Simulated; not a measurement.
Run report: Ti3Si6N, single-point calculation

System: Ti3Si6N (slab, 10 atoms in the cell).
Method: DFT, PBE, dispersion d3bj, plane waves, PAW, Ueff = 4 eV on Ti d, no spin polarisation.

The structure derives from an entry of the Crystallography Open Database.

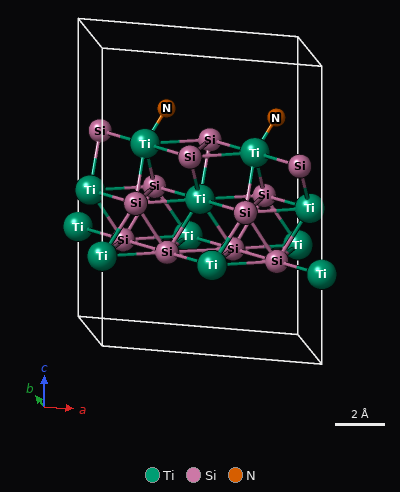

Figure 1. The structure (ball-and-stick view of the 2 × 1 repeat of the cell, with the vacuum cut short, seen slightly off an axis).

Results in brief:

- outcome: converged
- electrons treated: 65
- free energy: −11688.7370 eV
- Fermi energy: 0.488 eV
- gap on the k-point mesh: none (metallic)
- largest force (length of the vector): 3.679 eV/Å
- hardware: 1 thread of Arm Neoverse V2, 24 GiB of memory available, shared host
- wall time: 86 s
- peak memory: 0.99 GiB

Remarks:

Settings chosen away from the usual ones: hamiltonian.hubbard set to {"sites": [{"species": "Ti", "l": "d", "u_eff": 4.0}], "double_counting": "fll"}. The cell holds an odd number of electrons but the run has no spin polarisation, so it comes out as a metal.

Input:
```yaml
crystal:
  lattice:
    - [4.7035829136, 0.0, 0.0]
    - [-2.3206826688, 4.0912252659, 0.0]
    - [0.0, 0.0, 23.2307305598]
  atoms:
    - { symbol: Ti, position: [0.0, 0.0, 0.3658946488] }
    - { symbol: Si, position: [0.3365450036, 0.6634549964, 0.3658946488] }
    - { symbol: Si, position: [0.6634549964, 0.3365450036, 0.3658946488] }
    - { symbol: Ti, position: [0.0, 0.5, 0.4593700654] }
    - { symbol: Si, position: [0.6601472098, 0.8387745714, 0.4588897015] }
    - { symbol: Si, position: [0.3398527902, 0.1612254286, 0.4588897015] }
    - { symbol: Ti, position: [0.5, 0.5, 0.5523307519] }
    - { symbol: Si, position: [0.8337166819, 0.1574882964, 0.5518496312] }
    - { symbol: Si, position: [0.1662833181, 0.8425117036, 0.5518496312] }
    - { symbol: "N", position: [0.75, 0.75, 0.6071071875] }
basis:
  ecutwfc: 420
kpoints:
  mp_grid: { grid: [7, 7, 1] }
hamiltonian:
  xc: pbe
  dispersion: d3bj
  hubbard: { sites: [{ species: Ti, l: d, u_eff: 4.0 }], double_counting: fll }
scf:
  occupations: { method: gaussian, width: 0.1 }
output:
  forces: true
  eigenvalues: true
efield:
  axis: 3
  dipole_correction: true
  ramp_width: 0.04
```

Run as:
```bash
dft run input.yaml --threads 1 --pin off --max-ram 2560MiB --backend cpu --events-out ev --progress --plain --runs-dir out
```

Output:
```
Ti: projections on atomic orbitals take those of the free atom [Ne] 3s2 3p6 3d2 4s2, of charge +0.00 (hamiltonian.pseudopotentials.projection_atoms); the dataset's partial waves leave at most 4.1e-7 of an orbital's norm unspanned inside its sphere
Si: projections on atomic orbitals take those of the free atom [Ne] 3s2 3p2, of charge +0.00 (hamiltonian.pseudopotentials.projection_atoms); the dataset's partial waves leave at most 6.1e-8 of an orbital's norm unspanned inside its sphere
N: projections on atomic orbitals take those of the free atom [He] 2s2 2p3, of charge +0.00 (hamiltonian.pseudopotentials.projection_atoms); the dataset's partial waves leave at most 9.3e-9 of an orbital's norm unspanned inside its sphere
Engine: dft, aarch64-unknown-linux-gnu
Pseudopotentials: kind: paw
Pseudopotential: Ti, paw, valence charge 12, recommended cutoff 420 eV (normal), Ti.paw
Pseudopotential: Si, paw, valence charge 4, recommended cutoff 420 eV (normal), Si.paw
Pseudopotential: N, paw, valence charge 5, recommended cutoff 420 eV (normal), N.paw
Functional definition: PBE
  parameter kappa = 0.804
  parameter beta = 0.06672455060314922
  exchange = pbe_x(kappa = kappa, mu = beta*pi^2/3)
  correlation = pbe_c(beta = beta)
Crystal: 10 atoms, lattice volume = 447.039 Å³
Basis set: ecut = 420 eV, 8691 PW (Γ), exchange–correlation on 64×64×320 points (8 copies of the dense FFT grid, shifted against one another)
Bands: 43, of which v1, the nominal top of the filled ones, is band 33 counted from 1 (32 counted from 0)
Symmetry: 1 space group operations
Space group: P1 (ITA 1), of the structure as read, at distance tolerance 7.6e-5 Å
k-points: 25 of 49 (time reversal used)
Non-local potential: Ti, projectors of the file, l = 0: 3, l = 1: 2, l = 2: 3, l = 3: 1
Non-local potential: Si, projectors of the file, l = 0: 2, l = 1: 2, l = 2: 2
Non-local potential: N, projectors of the file, l = 0: 2, l = 1: 2, l = 2: 1
PAW form: soft (Blöchl's): semilocal exchange-correlation on the pseudo side does not see the compensation charge
PAW one-centre angular grid: Ti, 590 points (default); XC on 64 Gauss nodes
PAW one-centre angular grid: Si, 110 points (default); XC on 64 Gauss nodes
PAW one-centre angular grid: N, 110 points (default); XC on 64 Gauss nodes
Initial density: superposition of atomic densities (neutral atoms: chi_scale 0, normalization atom)
Initial wavefunctions: pseudopotential atomic-orbital guess
Functional: x = pbe(κ = 0.804, μ = 0.2195149727645171), c = pbe(β = 0.06672455060314922)
SCF iter   1: F=—  HF=-11693.595290 eV  |F-HF|=—  |Δ(HF+E_count)|=         —  Δρ=5.68e-2  dr2=3.74e1  ethr=3.10e-3  p=0.000 e·Å  D=5.78e-7 V/Å  ΔV_dip=-0.00 eV  dr2_dipole=6.31e0  V_vac-E_F(+/−)=7.15/7.15 eV  ⟨swp⟩=9.8  Hψ=6282  notcnv=0
efield: sawtooth ramp at fractional position 0.9665 (placed from the atoms, in the widest stretch of the axis that holds none; the zero of the levels goes with the place), width 0.0400; the density the first Hamiltonian is built on has a dipole p = 0.000 e·Å; the dipole correction subtracts the counter field D = 5.78e-7 V/Å, which shifts the + side's vacuum level by -0.00 eV against the − side's; the planar-averaged density in the ramp window peaks in size at 1.1e-6 e/Å³
preconditioner: auto → LDOS  [metal: Δε(μ)=0.038 eV  Ē_g=7.243 eV  σ=0.100 eV  W_gap=0.20  n_scr=68 (ndim 8)  ℏωp=11.2 eV  f_vac=0.594  D(μ)=4.47/eV (n_scr^D=8)  β→1.0]
SCF iter   2: F=—  HF=-11695.160048 eV  |F-HF|=—  |Δ(HF+E_count)|=    1.56e0  Δρ=1.12e-1  dr2=1.45e2  ethr=3.10e-3  p=-0.277 e·Å  D=-1.12e-1 V/Å  ΔV_dip=2.61 eV  dr2_dipole=2.52e1  V_vac-E_F(+/−)=7.28/4.67 eV  ⟨swp⟩=5.5  Hψ=3331  notcnv=0  defer=97  recentre
SCF iter   3: F=—  HF=-11689.901711 eV  |F-HF|=—  |Δ(HF+E_count)|=    5.26e0  Δρ=2.61e-2  dr2=1.09e1  ethr=3.10e-3  p=-0.096 e·Å  D=-3.91e-2 V/Å  ΔV_dip=0.91 eV  dr2_dipole=1.97e0  V_vac-E_F(+/−)=6.76/5.86 eV  ⟨swp⟩=5.0  Hψ=3118  notcnv=0  defer=97
SCF iter   4: F=—  HF=-11688.771623 eV  |F-HF|=—  |Δ(HF+E_count)|=    1.13e0  Δρ=1.03e-2  dr2=9.27e-1  ethr=3.10e-3  p=-0.223 e·Å  D=-9.01e-2 V/Å  ΔV_dip=2.09 eV  dr2_dipole=9.56e-2  V_vac-E_F(+/−)=6.01/3.92 eV  ⟨swp⟩=3.8  Hψ=2108  notcnv=0  defer=114
SCF iter   5: F=—  HF=-11688.722023 eV  |F-HF|=—  |Δ(HF+E_count)|=   4.96e-2  Δρ=4.33e-3  dr2=2.78e-1  ethr=1.43e-3  p=-0.230 e·Å  D=-9.29e-2 V/Å  ΔV_dip=2.16 eV  dr2_dipole=6.14e-2  V_vac-E_F(+/−)=5.99/3.84 eV  ⟨swp⟩=2.8  Hψ=1441  notcnv=0  defer=112
SCF iter   6: F=—  HF=-11688.733903 eV  |F-HF|=—  |Δ(HF+E_count)|=   1.19e-2  Δρ=1.70e-3  dr2=2.71e-2  ethr=4.28e-4  p=-0.220 e·Å  D=-8.92e-2 V/Å  ΔV_dip=2.07 eV  dr2_dipole=4.56e-3  V_vac-E_F(+/−)=5.86/3.79 eV  ⟨swp⟩=2.6  Hψ=1590  notcnv=0  defer=112
SCF iter   7: F=—  HF=-11688.736099 eV  |F-HF|=—  |Δ(HF+E_count)|=   2.20e-3  Δρ=1.25e-3  dr2=1.42e-2  ethr=4.17e-5  p=-0.223 e·Å  D=-9.02e-2 V/Å  ΔV_dip=2.10 eV  dr2_dipole=1.14e-3  V_vac-E_F(+/−)=5.85/3.75 eV  ⟨swp⟩=2.8  Hψ=2010  notcnv=0  defer=112
SCF iter   8: F=—  HF=-11688.736230 eV  |F-HF|=—  |Δ(HF+E_count)|=   1.31e-4  Δρ=4.90e-4  dr2=1.57e-3  ethr=2.18e-5  p=-0.221 e·Å  D=-8.95e-2 V/Å  ΔV_dip=2.08 eV  dr2_dipole=4.33e-5  V_vac-E_F(+/−)=5.85/3.77 eV  ⟨swp⟩=2.0  Hψ=1286  notcnv=0  defer=112
SCF iter   9: F=—  HF=-11688.736782 eV  |F-HF|=—  |Δ(HF+E_count)|=   5.52e-4  Δρ=5.06e-4  dr2=2.81e-3  ethr=2.42e-6  p=-0.223 e·Å  D=-9.01e-2 V/Å  ΔV_dip=2.09 eV  dr2_dipole=4.46e-4  V_vac-E_F(+/−)=5.86/3.77 eV  ⟨swp⟩=3.3  Hψ=2011  notcnv=0  defer=112
SCF iter  10: F=—  HF=-11688.736847 eV  |F-HF|=—  |Δ(HF+E_count)|=   6.49e-5  Δρ=3.58e-4  dr2=8.99e-4  ethr=2.42e-6  p=-0.221 e·Å  D=-8.96e-2 V/Å  ΔV_dip=2.08 eV  dr2_dipole=5.07e-7  V_vac-E_F(+/−)=5.85/3.77 eV  ⟨swp⟩=2.1  Hψ=1652  notcnv=0  defer=112
SCF iter  11: F=—  HF=-11688.736863 eV  |F-HF|=—  |Δ(HF+E_count)|=   1.61e-5  Δρ=1.42e-4  dr2=1.98e-4  ethr=1.38e-6  p=-0.221 e·Å  D=-8.96e-2 V/Å  ΔV_dip=2.08 eV  dr2_dipole=2.69e-5  V_vac-E_F(+/−)=5.85/3.77 eV  ⟨swp⟩=2.2  Hψ=1267  notcnv=0  defer=112
SCF iter  12: F=—  HF=-11688.736888 eV  |F-HF|=—  |Δ(HF+E_count)|=   2.49e-5  Δρ=6.19e-5  dr2=2.86e-5  ethr=3.04e-7  p=-0.221 e·Å  D=-8.96e-2 V/Å  ΔV_dip=2.08 eV  dr2_dipole=3.79e-6  V_vac-E_F(+/−)=5.85/3.77 eV  ⟨swp⟩=2.8  Hψ=1579  notcnv=0  defer=112
SCF iter  13: F=—  HF=-11688.736971 eV  |F-HF|=—  |Δ(HF+E_count)|=   8.30e-5  Δρ=2.32e-5  dr2=2.08e-6  ethr=4.40e-8  p=-0.221 e·Å  D=-8.96e-2 V/Å  ΔV_dip=2.08 eV  dr2_dipole=1.33e-8  V_vac-E_F(+/−)=5.85/3.77 eV  ⟨swp⟩=2.4  Hψ=1459  notcnv=0  defer=112
SCF iter  14: F=—  HF=-11688.736973 eV  |F-HF|=—  |Δ(HF+E_count)|=   2.38e-6  Δρ=1.04e-5  dr2=4.57e-7  ethr=3.20e-9  p=-0.221 e·Å  D=-8.96e-2 V/Å  ΔV_dip=2.08 eV  dr2_dipole=9.62e-10  V_vac-E_F(+/−)=5.85/3.77 eV  ⟨swp⟩=2.8  Hψ=1864  notcnv=0  defer=112
SCF iter  15: F=—  HF=-11688.736974 eV  |F-HF|=—  |Δ(HF+E_count)|=   5.79e-7  Δρ=7.46e-6  dr2=5.69e-7  ethr=7.03e-10  p=-0.221 e·Å  D=-8.97e-2 V/Å  ΔV_dip=2.08 eV  dr2_dipole=5.10e-8  V_vac-E_F(+/−)=5.85/3.77 eV  ⟨swp⟩=2.9  Hψ=1936  notcnv=0  defer=112
SCF iter  16: F=-11688.736974 eV  HF=-11688.736974 eV  |F-HF|=2.95e-8  |Δ(HF+E_count)|=   2.25e-8  Δρ=1.86e-6  dr2=1.17e-8  ethr=1.54e-10  p=-0.221 e·Å  D=-8.97e-2 V/Å  ΔV_dip=2.08 eV  dr2_dipole=5.35e-12  V_vac-E_F(+/−)=5.85/3.77 eV  ⟨swp⟩=21.2  Hψ=7675  notcnv=0
SCF 1 converged in 16 iterations: F = -11688.736974 eV  dr2 = 1.17e-8
  greatest PAW one-centre occupation: 0.999 electrons in one spin orbital (limit 2), on the Ti atom at site 3 (counted from 0), in its partial waves of l = 0
```

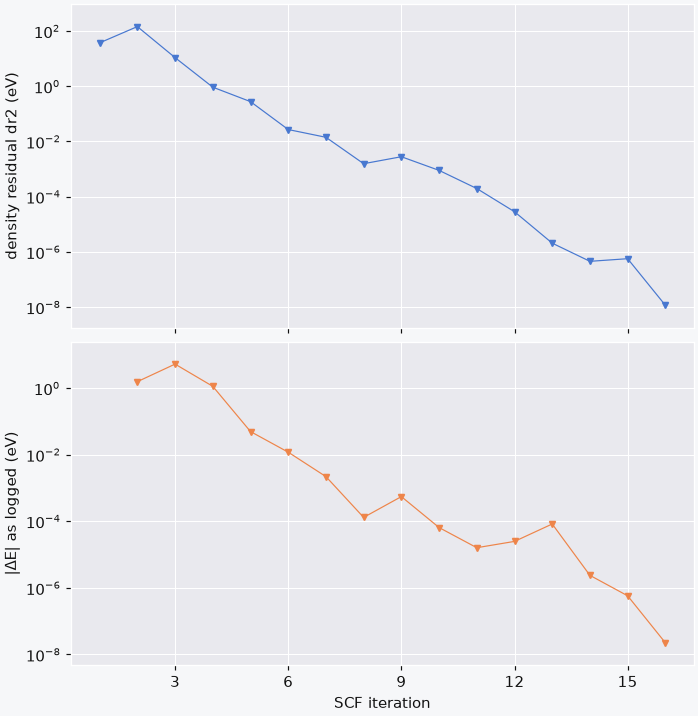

Figure 2. Convergence of the self-consistent field: density residual dr2 and size of the energy change against the SCF iteration. The residual comes down, with one marked jump up, by a factor of about 4, at step 2.

```
SCF converged after 16 iterations
Free energy (F): -11688.736974 eV
Harris-Foulkes:  -11688.736974 eV  (|F-HF|=2.95e-8)
Internal energy: -11688.719962 eV  (E = F + TS)
E sigma→0 (E₀):  -11688.728468 eV
Entropy (-TS):   -0.017012 eV (-1.701 meV/atom)
Fermi energy:    0.488186 eV
Dipole field:    D = -0.089649 V/Å  (p = -0.221477 e·Å, saw-weighted, corrected)
Work function:   Φ+ = 5.8546 eV   Φ− = 3.7720 eV
Levels:          The Fermi level and band energies are counted from a zero that moves with the ramp; work functions are not
--- Per-component energies (eV) ---
  E_band       = -1113.914523
  E_kinetic    = 1194.906374
  E_local      = -41601.535375  (includes V_loc(G=0)·N_el)
  E_nonlocal   = 220.338805
  E_hartree    = 20169.926246
  E_xc         = -688.401691
  E_vxc        = -728.983575  (∫ρ·V_xc dr)
  E_hubbard    = 12.138026  (on-site DFT+U / exact-exchange correction)
  E_vhub       = 6.575185  (the Hubbard potential's part of the band-sum identity)
  E_paw        = -6343.427786  (= ΣΔE_a)
  E_vpaw       = -542.917112  (= ΣTr[D̂ρ^β])
  E_aug_tail   = 0.000477  (compensation charges beyond the density's cutoff)
  E_efield     = 0.009928  (sawtooth field / dipole correction)
  E_vefield    = -2.151902  (∫n·V_field dr)
  E_ewald      = 15350.744407
  E_disp       = -3.419372  (pairwise vdW)
  E_smearing   = -0.017012  (= −TS)
  E_closure    = 0.000000  (closes the sum)
  Σ components = -11688.736974   (vs F -11688.736974, Δ=0.00e0)
--- Forces (eV/Å), atoms counted from 1 ---
  atom   1  Ti     0.04044790    -0.07332283    -0.39491420
  atom   2  Si     0.00007936     0.02817109    -0.15394759
  atom   3  Si    -0.24432166    -0.07607361    -0.08942367
  atom   4  Ti    -0.38293320     0.19098149    -0.30909709
  atom   5  Si    -0.11400888     0.07431358     0.21049665
  atom   6  Si     0.14850317    -0.12838697    -0.60958570
  atom   7  Ti    -0.86002378    -1.64751717    -1.27482507
  atom   8  Si     0.20265725    -1.38691068     1.49286858
  atom   9  Si    -0.85234017    -0.02562873     1.01419136
  atom  10  N      2.06193908     3.04436481     0.11424705
  max |Σ_I F_I| component: 1.03e-5 eV/Å
--- Band table (eV; the first three rows and the last of 25) ---
  k-point 0: bands = ["-57.3818", "-56.8269", "-56.7161", "-33.9466", "-33.5093", "-33.4853", "-33.2234", "-33.1585", "-33.1160", "-33.0746", "-33.0217", "-33.0020", "-13.5515", "-11.6434", "-9.6749", "-7.4124", "-5.0894", "-4.8260", "-4.4776", "-4.3225", "-3.9604", "-3.8165", "-3.3098", "-3.1208", "-2.8260", "-2.1168", "-1.8305", "-1.5017", "-1.1482", "-0.9668", "-0.8220", "-0.5825", "0.4344", "0.6973", "1.0476", "1.3010", "1.4215", "1.5915", "2.6362", "3.3451", "3.4601", "3.5752", "3.7075"]
  k-point 1: bands = ["-57.3817", "-56.8268", "-56.7160", "-33.9467", "-33.5096", "-33.4861", "-33.2238", "-33.1587", "-33.1157", "-33.0754", "-33.0219", "-33.0024", "-13.4914", "-11.4992", "-9.5801", "-7.3303", "-6.1056", "-5.4734", "-4.8978", "-4.3931", "-3.7150", "-3.2906", "-2.9992", "-2.8716", "-2.5564", "-1.9817", "-1.8265", "-1.4153", "-1.2656", "-0.9150", "-0.6985", "-0.3490", "0.2346", "0.7577", "0.9632", "1.1072", "1.2425", "1.6414", "2.7177", "2.9982", "3.1810", "3.4744", "3.5107"]
  k-point 2: bands = ["-57.3815", "-56.8265", "-56.7160", "-33.9471", "-33.5105", "-33.4878", "-33.2249", "-33.1592", "-33.1152", "-33.0772", "-33.0223", "-33.0032", "-13.3550", "-11.0766", "-9.3337", "-7.5005", "-7.0460", "-6.3868", "-5.3602", "-4.6645", "-3.7038", "-3.3437", "-3.0134", "-2.6543", "-2.1620", "-1.8240", "-1.5970", "-1.3155", "-0.9964", "-0.7177", "-0.4791", "0.0129", "0.4063", "0.7370", "0.9470", "1.0778", "1.3890", "1.7840", "2.5000", "2.7963", "2.9890", "3.2416", "3.4047"]
  k-point 24: bands = ["-57.3815", "-56.8260", "-56.7162", "-33.9464", "-33.5126", "-33.4869", "-33.2277", "-33.1593", "-33.1316", "-33.0561", "-33.0334", "-32.9976", "-13.2779", "-10.6660", "-8.9921", "-8.3506", "-7.3300", "-6.5520", "-5.8999", "-4.4048", "-4.1888", "-3.3472", "-3.2049", "-2.3835", "-2.0258", "-1.7775", "-1.5562", "-1.1630", "-0.9419", "-0.4196", "-0.1603", "0.3768", "0.5435", "0.7488", "1.0002", "1.4755", "1.7429", "2.1290", "2.3087", "2.5474", "2.9092", "3.3141", "3.4871"]
Occupation matrices written to [file]
```

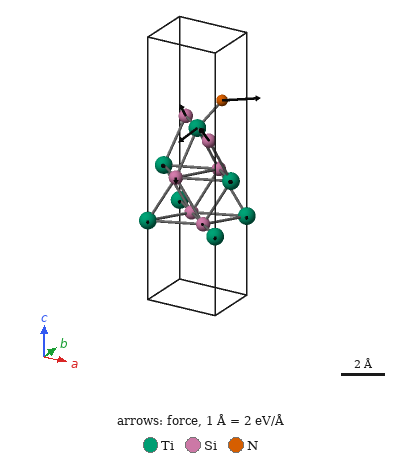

Figure 3. Forces on the atoms as black arrows (ball-and-stick view of the cell of the calculation, with the vacuum cut short, seen slightly off an axis); the smallest are left out. The largest act on N10 (3.68 eV/Å); Ti7 (2.25 eV/Å); Si8 (2.05 eV/Å); Si9 (1.33 eV/Å). Atoms are counted from 1 in the order of the input and aren't labelled in the picture. The geometry is not a stationary point of this energy.

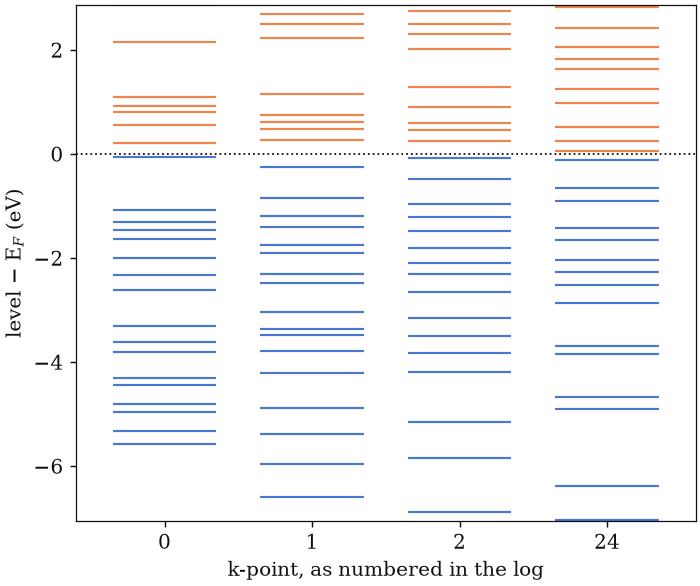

Figure 4. Kohn–Sham levels near the Fermi level (dotted) at the few k-points that the log prints; levels within 0.02 eV of each other stand side by side. The system is metallic on the full mesh.
